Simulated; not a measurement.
# MoS2 (R3m): one cell under locks on the spin (series 2), part 2 of 4

Aim: hold or release the moments of MoS2 (R3m) in several ways at one fixed cell, and compare the energies. Cell and atoms stay fixed.

DFT LDA+U (U_eff = 3 eV on Mo d), plane waves, PAW. Earlier steps stand in the parts before.

## 4. Antiferromagnetic start, free

Input file input.yaml:

```yaml
crystal:
  lattice:
    - [1.58149989, -0.91307939, 12.24665642]
    - [-1.58149989, -0.91307939, 12.24665642]
    - [0.0, -3.65231756, 12.24665642]
  atoms:
    - { symbol: Mo, position: [0.0, 0.0, 0.0], spin: 2.0 }
    - { symbol: S, position: [0.7484, 0.7484, 0.6258] }
    - { symbol: S, position: [0.5849, 0.5849, 0.70755] }
    - { symbol: Mo, position: [0.0, 0.0, 0.5], spin: -2.0 }
    - { symbol: S, position: [0.7484, 0.7484, 0.1258] }
    - { symbol: S, position: [0.5849, 0.5849, 0.20755] }
basis:
  ecutwfc: 420
  ecutrho_ratio: 4
kpoints:
  mp_grid: { grid: [7, 7, 7] }
hamiltonian:
  xc: lda
  hubbard:
    sites:
      - { site: 0, l: d, u_eff: 3.0, starting_ns: [{ spin: up, occupation_matrix: s0up }, { spin: down, occupation_matrix: s0down }] }
      - { site: 3, l: d, u_eff: 3.0, starting_ns: [{ spin: up, occupation_matrix: s3up }, { spin: down, occupation_matrix: s3down }] }
    occupation_matrices:
      s0up:
        matrix:
          - [0.97, 0.0, 0.0, 0.0, 0.0]
          - [0.0, 0.02003, 0.0, 0.0, -0.0057]
          - [0.0, 0.0, 0.02, 0.0, 0.0]
          - [0.0, 0.0, 0.0, 0.02, 0.0]
          - [0.0, -0.0057, 0.0, 0.0, 0.96997]
      s0down:
        matrix:
          - [0.02, 0.0, 0.0, 0.0, 0.0]
          - [0.0, 0.02, 0.0, 0.0, 0.0]
          - [0.0, 0.0, 0.02, 0.0, 0.0]
          - [0.0, 0.0, 0.0, 0.02, 0.0]
          - [0.0, 0.0, 0.0, 0.0, 0.02]
      s3up:
        matrix:
          - [0.02, 0.0, 0.0, 0.0, 0.0]
          - [0.0, 0.02, 0.0, 0.0, 0.0]
          - [0.0, 0.0, 0.02, 0.0, 0.0]
          - [0.0, 0.0, 0.0, 0.02, 0.0]
          - [0.0, 0.0, 0.0, 0.0, 0.02]
      s3down:
        matrix:
          - [0.97, 0.0, 0.0, 0.0, 0.0]
          - [0.0, 0.02003, 0.0, 0.0, -0.0057]
          - [0.0, 0.0, 0.02, 0.0, 0.0]
          - [0.0, 0.0, 0.0, 0.02, 0.0]
          - [0.0, -0.0057, 0.0, 0.0, 0.96997]
    ns_hold: { iters: 8 }
scf:
  occupations: { method: gaussian, width: 0.05 }
  lower_state_search: "off"
  max_iter: 150
output:
  forces: true
  stress: true
  eigenvalues: true
  populations: true
  hubbard: { sites: [{ site: 0, l: d }, { site: 3, l: d }] }
  write_density: true
  write_potential: true
  elf: true
  volumetric_format: npy
magnetization:
  spin_polarized: true
```

The typed matrices put 0.97 on the chosen orbitals and 0.02 on the others, and are held for 8 cycles.

Run with:

```console
$ dft run input.yaml --threads 4 --pin off --max-ram 6144MiB --backend cpu --events-out ev --progress --plain --runs-dir out
```

Output:

```text
Warning: crystal.symmetry: narrowed to the stabiliser of the occupation matrices — unitary ops 6 → 2, anti-unitary 6 → 2; lowered by the specified shells (site 0, l: d), (site 3, l: d); largest admitted image defect 4.4e-16, smallest excluded 7.1e-1 — at a splitting's scale: the group the occupation matrices' own texture admits
Warning: RAYON_NUM_THREADS=4 ignored (pool sized by the plan → 4); use --threads N
basis.fft_grid_basis auto: the FFT boxes are laid along the combinations [[1, -1, 0], [0, 1, 0], [0, -1, 1]] of the cell's own vectors, 3.163, 12.382 and 3.163 Å long. The dense box has 24×90×24 points. Along the cell's own vectors, as sized, it would have 90×90×90, 14.06 times as many. Of the 6 symmetry operations that the crystal satisfies within crystal.symmetry.tolerance (time reversal apart; of a slab, those that keep its plane) the dense box along the cell's own vectors carries 6, and the one as laid loses 4 of those. basis.fft_grid_basis: typed keeps the cell's own vectors: state it where this run's energies or levels are differenced outside the engine with another run's, or held beside a run that keeps those vectors. Those combinations have planes normal to reciprocal vector 3, as the cell's own vectors have. Each planar average written beside output.write_density, output.write_potential has a row for each plane of the box: 24. The volumetric files lie along those combinations, not along the cell's own vectors: a cube or XSF file states them, and fields.json those of NumPy files.
Mo: projections on atomic orbitals take those of the free atom [Ar 3d10] 4s2 4p6 4d5 5s1, of charge +0.00 (hamiltonian.pseudopotentials.projection_atoms); the dataset's partial waves leave at most 6.0e-6 of an orbital's norm unspanned inside its sphere
S: projections on atomic orbitals take those of the free atom [Ne] 3s2 3p4, of charge +0.00 (hamiltonian.pseudopotentials.projection_atoms); the dataset's partial waves leave at most 1.6e-7 of an orbital's norm unspanned inside its sphere
Engine: dft, aarch64-unknown-linux-gnu
Pseudopotentials: kind: paw
Pseudopotential: Mo, paw, valence charge 14, recommended cutoff 420 eV (normal), Mo.paw
Pseudopotential: S, paw, valence charge 6, recommended cutoff 420 eV (normal), S.paw
Functional definition: SPW92
  exchange = slater_x
  correlation = pw_c
Crystal: 6 atoms, lattice volume = 106.108 Å³
Basis set: ecut = 420 eV, 2045 PW (Γ), FFT grids on a1−a2, a2, −a2+a3
Bands: 34, of which v1, the nominal top of the filled ones, is band 26 counted from 1 (25 counted from 0)
Symmetry: 2 space group operations
k-points: 100 of 343 (time reversal used)
Non-local potential: Mo, projectors of the file, l = 0: 3, l = 1: 2, l = 2: 2, l = 3: 1
Non-local potential: S, projectors of the file, l = 0: 2, l = 1: 2, l = 2: 2
PAW form: soft (Blöchl's): semilocal exchange-correlation on the pseudo side does not see the compensation charge
PAW frozen core: Mo, regenerated for the run's functional, and the local potential with it (the file was generated under x = pbe(κ = 0.804, μ = 0.2195149727645171), c = pbe(β = 0.06672455060314922))
PAW frozen core: S, regenerated for the run's functional, and the local potential with it (the file was generated under x = pbe(κ = 0.804, μ = 0.2195149727645171), c = pbe(β = 0.06672455060314922))
PAW one-centre angular grid: Mo, 590 points (default); XC on 64 Gauss nodes
PAW one-centre angular grid: S, 110 points (default); XC on 64 Gauss nodes
Initial density: superposition of atomic densities (chi_scale 0.1, normalization cell)
Starting moments: Σ|m| = 4 μB on 2 of 6 sites
Initial wavefunctions: pseudopotential atomic-orbital guess
Functional: x = slater, c = lda
SCF iter   1: F=—  HF=-13160.136314 eV  |F-HF|=—  |Δ(HF+E_count)|=         —  Δρ=6.85e-2 (↑6.85e-2 ↓6.85e-2)  dr2=1.72e1  dr2_m=2.06e0  M=0.000 μB ∫|m|=1.769 μB  β_m=0.30  ethr=3.10e-3  ⟨swp⟩=6.2  Hψ=15304  notcnv=0
preconditioner: auto → Kerker (q_TF=auto, 2.423 Å⁻¹)  [metal: Δε(μ)=0.016 eV  Ē_g=9.613 eV  σ=0.050 eV  W_gap=0.17  n_scr=26 (ndim 8)  ℏωp=21.6 eV  f_vac=0.003  D(μ)=4.37/eV (n_scr^D=46)]
spin=Collinear: Kerker preconditioning applied to the charge; magnetization (m = ρ↑ − ρ↓) channel mixes plain (no charge-response kernel on spin).
SCF iter   2: F=—  HF=-13157.368427 eV  |F-HF|=—  |Δ(HF+E_count)|=    2.77e0  Δρ=4.22e-2 (↑4.22e-2 ↓4.22e-2)  dr2=4.46e0  dr2_m=9.40e-1  M=0.000 μB ∫|m|=1.894 μB  β_m=0.30  ethr=3.10e-3  ⟨swp⟩=3.0  Hψ=7379  notcnv=0  defer=166
SCF iter   3: F=—  HF=-13156.478336 eV  |F-HF|=—  |Δ(HF+E_count)|=   8.90e-1  Δρ=2.28e-2 (↑2.28e-2 ↓2.28e-2)  dr2=5.33e-1  dr2_m=4.09e-1  M=0.000 μB ∫|m|=1.997 μB  β_m=0.30  ethr=3.10e-3  ⟨swp⟩=3.1  Hψ=7031  notcnv=0  defer=166
SCF iter   4: F=—  HF=-13156.572308 eV  |F-HF|=—  |Δ(HF+E_count)|=   9.40e-2  Δρ=1.93e-2 (↑1.93e-2 ↓1.93e-2)  dr2=5.87e-1  dr2_m=2.77e-1  M=0.000 μB ∫|m|=1.791 μB  β_m=0.30  ethr=1.03e-3  ⟨swp⟩=3.5  Hψ=7237  notcnv=0  defer=222
SCF iter   5: F=—  HF=-13156.490575 eV  |F-HF|=—  |Δ(HF+E_count)|=   8.17e-2  Δρ=1.21e-2 (↑1.21e-2 ↓1.21e-2)  dr2=3.71e-2  dr2_m=1.38e-1  M=0.000 μB ∫|m|=1.780 μB  β_m=0.30  ethr=1.03e-3  ⟨swp⟩=2.8  Hψ=5508  notcnv=0  defer=228
SCF iter   6: F=—  HF=-13156.514450 eV  |F-HF|=—  |Δ(HF+E_count)|=   2.39e-2  Δρ=9.51e-3 (↑9.51e-3 ↓9.51e-3)  dr2=3.60e-2  dr2_m=8.29e-2  M=0.000 μB ∫|m|=1.704 μB  β_m=0.30  ethr=7.14e-5  ⟨swp⟩=2.1  Hψ=5920  notcnv=0  defer=245
SCF iter   7: F=—  HF=-13156.521661 eV  |F-HF|=—  |Δ(HF+E_count)|=   7.21e-3  Δρ=7.08e-3 (↑7.08e-3 ↓7.08e-3)  dr2=2.38e-3  dr2_m=4.84e-2  M=0.000 μB ∫|m|=1.665 μB  β_m=0.30  ethr=6.91e-5  ⟨swp⟩=2.3  Hψ=5368  notcnv=0  defer=245
SCF iter   8: F=—  HF=-13156.530276 eV  |F-HF|=—  |Δ(HF+E_count)|=   8.62e-3  Δρ=5.51e-3 (↑5.51e-3 ↓5.51e-3)  dr2=1.07e-3  dr2_m=2.93e-2  M=0.000 μB ∫|m|=1.625 μB  β_m=0.30  ethr=4.58e-6  ⟨swp⟩=2.0  Hψ=4645  notcnv=0  defer=245
Mixer restart at iter 8: flushing history
spin-set hold released at iteration 8 (site moments contracting): the magnetisation degrees of freedom join the quasi-Newton model from the next iteration; the mixer history was flushed
SCF iter   9: F=—  HF=-13156.535654 eV  |F-HF|=—  |Δ(HF+E_count)|=   5.38e-3  Δρ=4.32e-3 (↑4.32e-3 ↓4.32e-3)  dr2=2.97e-4  dr2_m=1.81e-2  M=0.000 μB ∫|m|=1.594 μB  β_m=0.30  ethr=2.06e-6  ⟨swp⟩=2.0  Hψ=4034  notcnv=0  defer=245
[... 5 lines left out ...]
SCF iter  14: F=—  HF=-13162.247970 eV  |F-HF|=—  |Δ(HF+E_count)|=   7.52e-3  Δρ=5.21e-4 (↑5.21e-4 ↓5.21e-4)  dr2=8.91e-4  dr2_m=1.61e-4  M=0.000 μB ∫|m|=0.027 μB  β_m=0.88  ethr=5.70e-7  ⟨swp⟩=3.0  Hψ=7143  notcnv=0  defer=268
SCF iter  15: F=—  HF=-13162.248193 eV  |F-HF|=—  |Δ(HF+E_count)|=   2.22e-4  Δρ=2.30e-4 (↑2.30e-4 ↓2.30e-4)  dr2=5.37e-4  dr2_m=1.11e-5  M=0.000 μB ∫|m|=0.007 μB  β_m=0.94  ethr=5.70e-7  ⟨swp⟩=2.0  Hψ=5524  notcnv=0  defer=268
SCF iter  16: F=—  HF=-13162.248168 eV  |F-HF|=—  |Δ(HF+E_count)|=   2.50e-5  Δρ=6.05e-5 (↑6.05e-5 ↓6.05e-5)  dr2=3.49e-5  dr2_m=8.16e-7  M=0.000 μB ∫|m|=0.002 μB  β_m=0.97  ethr=5.70e-7  ⟨swp⟩=2.1  Hψ=4354  notcnv=0  defer=268
SCF iter  17: F=—  HF=-13162.248167 eV  |F-HF|=—  |Δ(HF+E_count)|=   1.16e-6  Δρ=1.93e-5 (↑1.93e-5 ↓1.93e-5)  dr2=2.74e-6  dr2_m=1.42e-7  M=0.000 μB ∫|m|=0.001 μB  β_m=0.99  ethr=6.71e-8  ⟨swp⟩=2.0  Hψ=4385  notcnv=0  defer=268
SCF iter  18: F=—  HF=-13162.248167 eV  |F-HF|=—  |Δ(HF+E_count)|=   2.81e-7  Δρ=5.73e-6 (↑5.73e-6 ↓5.73e-6)  dr2=1.11e-7  dr2_m=1.89e-8  M=0.000 μB ∫|m|=0.000 μB  β_m=0.99  ethr=5.28e-9  ⟨swp⟩=2.0  Hψ=4222  notcnv=0  defer=268
iter 19 did not close the SCF: its close was put off for a magnetic moment that had not settled (scf_convergence_deferred on its scf_iter line)
SCF iter  19: F=-13162.248167 eV  HF=-13162.248167 eV  |F-HF|=2.23e-9  |Δ(HF+E_count)|=   4.48e-8  Δρ=1.37e-6 (↑1.37e-6 ↓1.37e-6)  dr2=6.38e-9  dr2_m=7.71e-10  M=0.000 μB ∫|m|=0.000 μB  β_m=1.00  ethr=1.92e-10  ⟨swp⟩=15.2  Hψ=23218  notcnv=0
iter 20 did not close the SCF: its close was put off for a magnetic moment that had not settled (scf_convergence_deferred on its scf_iter line)
SCF iter  20: F=-13162.248167 eV  HF=-13162.248167 eV  |F-HF|=3.64e-11  |Δ(HF+E_count)|=   2.66e-9  Δρ=3.77e-7 (↑3.77e-7 ↓3.77e-7)  dr2=2.71e-10  dr2_m=9.83e-11  M=0.000 μB ∫|m|=0.000 μB  β_m=1.00  ethr=1.23e-11  ⟨swp⟩=5.3  Hψ=17569  notcnv=0
SCF iter  21: F=-13162.248167 eV  HF=-13162.248167 eV  |F-HF|=1.09e-11  |Δ(HF+E_count)|=  3.60e-10  Δρ=1.07e-7 (↑1.07e-7 ↓1.07e-7)  dr2=1.13e-11  dr2_m=8.46e-12  M=0.000 μB ∫|m|=0.000 μB  ethr=1.00e-12  ⟨swp⟩=4.6  Hψ=16244  notcnv=0
WARN: the starting moments were not kept: the SCF closed with an absolute magnetisation of 7.3e-6 μB, where they sum to 4 μB in size (2 sites). That is at most 0.1 of that sum. Measured as dr2_m measures the in/out step, that magnetisation stands 6.3e-12 eV from none, at or under the dr2_threshold of 1.0e-7 eV: it is no larger than a step whose dr2_m would equal this threshold. The system may hold no moment; this SCF shows only that its start led to no more than that. To try another start: raise the starting moments (crystal.atoms[].spin, magnetization.per_species, magnetization.initial_magnetization, or on a non-collinear deck that types none of these the spinor_matrix: blocks that start its atoms; where the total moment is fixed, keep their sum and leave initial_magnetization as it is; typed ones take the place of any that the run laid by itself, positive ones on a crystal's lanthanoids without a Hubbard term where scf.initial_density.shell_occupations: [] is typed) or, if the notice of its spin-set hold's release reads "site moments contracting" or "site moments show no strong build", lengthen the hold (scf.mixing.spin_hold: { on: { confirm: 4 } }). Each may lead to a state that holds a moment. A second SCF, from the converged charge density, with the starting moments and any scf.initial_density.shell_occupations laid on it anew, would have followed, and was not run: the deck does not ask for one (magnetization.retry_lost_moments is false, the default). To let it run, set magnetization.retry_lost_moments: true and run the deck again, where that key's refused combinations let it; where memory then withholds it, that run's warning says so.
WARN: hamiltonian.hubbard: on 4 of 4 specified blocks the occupation matrix of this SCF's result fails the test of the specified filling. At site 0 ↑ (sites count from 0 in the list of atoms of the cell that this SCF solves) the least filled combination of the orbitals specified full has occupation 0.534, and the fullest combination of the orbitals specified empty has occupation 0.534; the filling counts as kept where the first is at least 0.75 and exceeds the second by more than 0.25. The same holds at site 0 ↓, site 3 ↑, site 3 ↓. The state of this SCF's result may not hold the specified filling, though these bounds can also misjudge a state that does. This warning does not say which state is lower in energy, or whether the specified filling is a self-consistent state at all; see hamiltonian.hubbard.sites[].starting_ns, Limitations, and scf.initial_density.shell_occupations in the input reference
SCF 1 converged in 21 iterations: F = -13162.248167 eV  dr2 = 1.13e-11
SCF converged after 21 iterations
Magnetization: 0.0000 μB (26.0000 up, 26.0000 down)
Absolute magnetization: 0.0000 μB (∫|ρ↑−ρ↓|, with the PAW one-centre terms)
Spin contamination: 0.0000 ħ² per cell (⟨S²⟩ above its minimum at these occupations)
Per-site moments (μB) at R_I (Å): [(9.257657212435444e-7, 0.9752095162014326), (-4.714065853098898e-7, 0.9752095162014326), (-4.6617551223288004e-7, 0.9753699509158839), (-9.257657212435442e-7, 0.9752095162014326), (4.714065853098893e-7, 0.9752095162014326), (4.6617551223288084e-7, 0.9753699509158839)]
Free energy (F): -13162.248167 eV
Harris-Foulkes:  -13162.248167 eV  (|F-HF|=1.09e-11)
Internal energy: -13162.248167 eV  (E = F + TS)
E sigma→0 (E₀):  -13162.248167 eV
Fermi energy:    11.305181 eV
--- Per-component energies (eV) ---
  E_band       = -320.342425
  E_kinetic    = 1321.096427
  E_local      = -4075.219025  (includes V_loc(G=0)·N_el)
  E_nonlocal   = 413.185194
  E_hartree    = 1575.992191
  E_xc         = -754.115550
  E_vxc        = -813.765998  (∫ρ·V_xc dr)
  E_hubbard    = 7.414645  (on-site DFT+U / exact-exchange correction)
  E_vhub       = -0.902653  (the Hubbard potential's part of the band-sum identity)
  E_paw        = -8454.045522  (= ΣΔE_a)
  E_vpaw       = -316.720910  (= ΣTr[D̂ρ^β])
  E_aug_tail   = 0.000040  (compensation charges beyond the density's cutoff)
  E_ewald      = -3198.114990
  E_core_change = 1.558423  (= ΣΔE_core)
  E_smearing   = -0.000000  (= −TS)
  E_closure    = -0.000000  (closes the sum)
  Σ components = -13162.248167   (vs F -13162.248167, Δ=0.00e0)
--- Specified on-site occupations, and those of the state reported ---
  electrons in the specified blocks: 4.2000 specified, 10.4880 found
  site 0 (l=d) ↓: largest change of an orbital's occupation 0.5834; electrons 0.1000 specified, 2.6220 found; spectral distance 1.1328
  site 3 (l=d) ↑: largest change of an orbital's occupation 0.5834; electrons 0.1000 specified, 2.6220 found; spectral distance 1.1328
  site 0 (l=d) ↑: largest change of an orbital's occupation 0.5140; electrons 2.0000 specified, 2.6220 found; spectral distance 1.0016
  site 3 (l=d) ↓: largest change of an orbital's occupation 0.5140; electrons 2.0000 specified, 2.6220 found; spectral distance 1.0016
--- Forces (eV/Å), atoms counted from 1 ---
  atom   1  Mo     0.00000000    -0.00000011    -0.00149094
  atom   2  S      0.00000000     0.00000006     0.81073968
  atom   3  S      0.00000000    -0.00000008    -0.80924905
  atom   4  Mo     0.00000000    -0.00000011    -0.00149094
  atom   5  S      0.00000000     0.00000006     0.81073968
  atom   6  S      0.00000000    -0.00000008    -0.80924905
  max |Σ_I F_I| component: 6.29e-7 eV/Å
--- Stress (GPa, compression-positive) ---
       -1.074421       0.000000       0.000000
        0.000000      -1.074415      -0.000001
        0.000000      -0.000001       6.090675
  P = ⅓ Tr σ = 1.3139 GPa (13.139 kbar)
--- Band table (eV; the first three rows and the last of 200) ---
  k-point 0 ↑: bands = ["-50.5119", "-50.5117", "-24.7377", "-24.7376", "-24.5335", "-24.5335", "-24.5335", "-24.5335", "-4.3128", "-4.0950", "-2.8420", "-2.4470", "3.6659", "4.5840", "7.0762", "7.0762", "7.0880", "7.0880", "7.4663", "8.4119", "8.4119", "8.4366", "8.4366", "9.6334", "9.7218", "10.8866", "12.9402", "12.9402", "13.0238", "13.0238", "13.2832", "13.2832", "13.4056", "13.4056"]
  k-point 1 ↑: bands = ["-50.5035", "-50.5033", "-24.7213", "-24.7213", "-24.6151", "-24.6151", "-24.5518", "-24.5518", "-4.0002", "-3.7891", "-2.7105", "-2.3568", "3.9991", "4.8799", "6.5271", "6.5380", "6.8032", "7.4084", "7.4221", "7.5642", "7.9735", "7.9961", "8.7313", "9.5505", "9.8830", "10.2666", "12.5583", "12.7580", "12.9278", "12.9383", "13.0345", "13.0689", "13.4742", "13.5583"]
  k-point 2 ↑: bands = ["-50.4850", "-50.4850", "-24.7941", "-24.7941", "-24.6845", "-24.6844", "-24.5927", "-24.5927", "-3.2114", "-3.0362", "-2.3825", "-2.1413", "4.3938", "4.8553", "5.8631", "5.9488", "6.1712", "6.3092", "7.2339", "7.2496", "8.2115", "8.2303", "8.4830", "8.9713", "9.1452", "9.2455", "12.0786", "12.4273", "12.4736", "12.8980", "13.2858", "13.7475", "14.2926", "14.3751"]
  k-point 99 ↓: bands = ["-50.5034", "-50.5034", "-24.7213", "-24.7213", "-24.6151", "-24.6151", "-24.5518", "-24.5518", "-3.9141", "-3.8990", "-2.5363", "-2.5111", "4.3441", "4.4071", "6.5148", "6.5372", "7.2720", "7.3162", "7.4082", "7.4225", "7.9696", "7.9999", "8.9802", "8.9834", "10.1776", "10.1850", "12.6753", "12.6902", "12.9246", "12.9759", "13.0082", "13.0513", "13.4820", "13.5472"]
Occupation matrices written to <dir>
--- Löwdin populations: 6 sites ---
  site symbol       q [e]    m [muB]
     0     Mo     13.7425     0.0000
     1      S      6.0233    -0.0000
     2      S      6.0267    -0.0000
     3     Mo     13.7425    -0.0000
     4      S      6.0233     0.0000
     5      S      6.0267     0.0000
  spilling = 0.007978 (of n_electrons = 52.000000)
--- Occupation matrices: 2 shells (run DFT+U table (all-electron-ortho-atomic); ε = 3.83e-4) ---
  Mo0 d_4D: site group C3v (3m)
  Mo0 d_4D up     Tr n = 2.6220  λ = 0.475 0.475 0.534 0.534 0.603  [2× xz 0.50 E(1.00) | 2× x2-y2 0.50 E(1.00) | z2 1.00 A1(1.00)]
  Mo0 d_4D dn     Tr n = 2.6220  λ = 0.475 0.475 0.534 0.534 0.603  [2× xz 0.50 E(1.00) | 2× x2-y2 0.50 E(1.00) | z2 1.00 A1(1.00)]
  specified occupation → Mo0 d_4D up: matrix, ‖Δ‖_F = 1.0016, Tr Δ = -0.6220, displaced = 1.1136, d_λ = 1.0016; orbital distance = 0.7071
  specified occupation → Mo0 d_4D dn: matrix, ‖Δ‖_F = 1.1328, Tr Δ = -2.5220, displaced = 1.2610, d_λ = 1.1328; orbital distance = 0.0000
  Mo3 d_4D: site group C3v (3m)
  Mo3 d_4D up     Tr n = 2.6220  λ = 0.475 0.475 0.534 0.534 0.603  [2× xz 0.50 E(1.00) | 2× x2-y2 0.50 E(1.00) | z2 1.00 A1(1.00)]
  Mo3 d_4D dn     Tr n = 2.6220  λ = 0.475 0.475 0.534 0.534 0.603  [2× xz 0.50 E(1.00) | 2× x2-y2 0.50 E(1.00) | z2 1.00 A1(1.00)]
  specified occupation → Mo3 d_4D up: matrix, ‖Δ‖_F = 1.1328, Tr Δ = -2.5220, displaced = 1.2610, d_λ = 1.1328; orbital distance = 0.0000
  specified occupation → Mo3 d_4D dn: matrix, ‖Δ‖_F = 1.0016, Tr Δ = -0.6220, displaced = 1.1136, d_λ = 1.0016; orbital distance = 0.7071
  Tr n, λ and their labels are of the run-group-symmetrised matrices; stabiliser: 24 of 24 elements of G0×{1,Θ} (closed), max defect 3.4e-6 at τ = 8.1e-5
```

Run time: 24 s. Hardware: 4 threads of Arm Neoverse V2, shared host; peak memory 0.82 GiB.

End state: a gap on the mesh of 0.84 eV, pressure 1.3 GPa, no moment over 0.05 μB in any sphere, largest force component 0.81 eV/Å, 2 symmetry operations imposed. The program reports that the typed filling wasn't kept.

The shells' filling, with natural orbitals sorted by occupation:

| shell | channel | electrons | over 0.8 | 0.2 to 0.8 | under 0.2 |
| --- | --- | --- | --- | --- | --- |
| Mo 4d (atom 1) | up | 2.62 | 0 | 5 | 0 |
| Mo 4d (atom 1) | down | 2.62 | 0 | 5 | 0 |

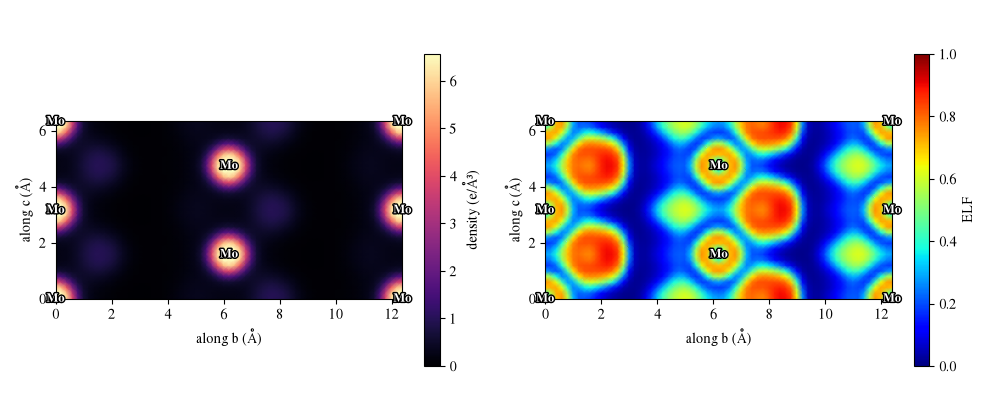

Density (left) and ELF (right) in a lattice plane of the grid's cell (edges 12.38 and 3.16 Å, at 0.000 of the third edge), which holds Mo. Only atoms in the plane are labelled. Both are smooth fields of the valence electrons: close to the nuclei they are not physical.

The highest ELF values outside the cores: 0.96 beside S, off the lines to its neighbours, 0.9 Å from S; 0.86 on the S–Mo line, 0.8 Å from S.

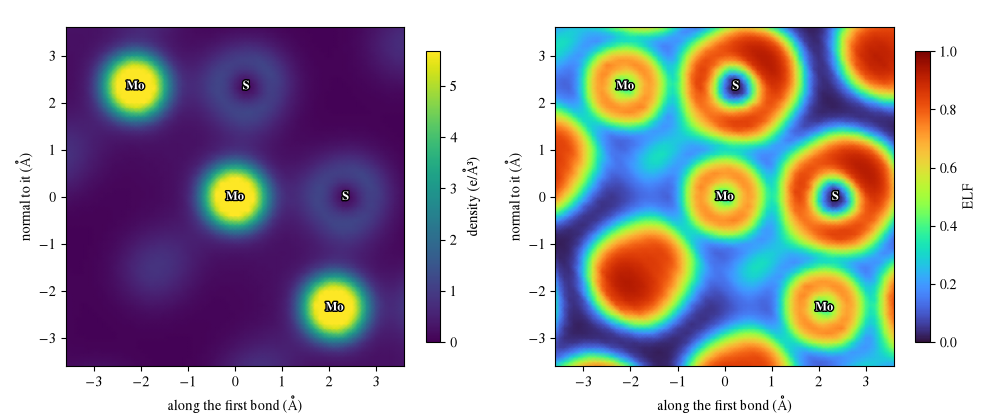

Density and ELF in the plane through atom 1 (Mo) and two of its nearest S neighbours; the density scale stops at 5.67 e/Å³.

(Part 2 of 4 ends here.)
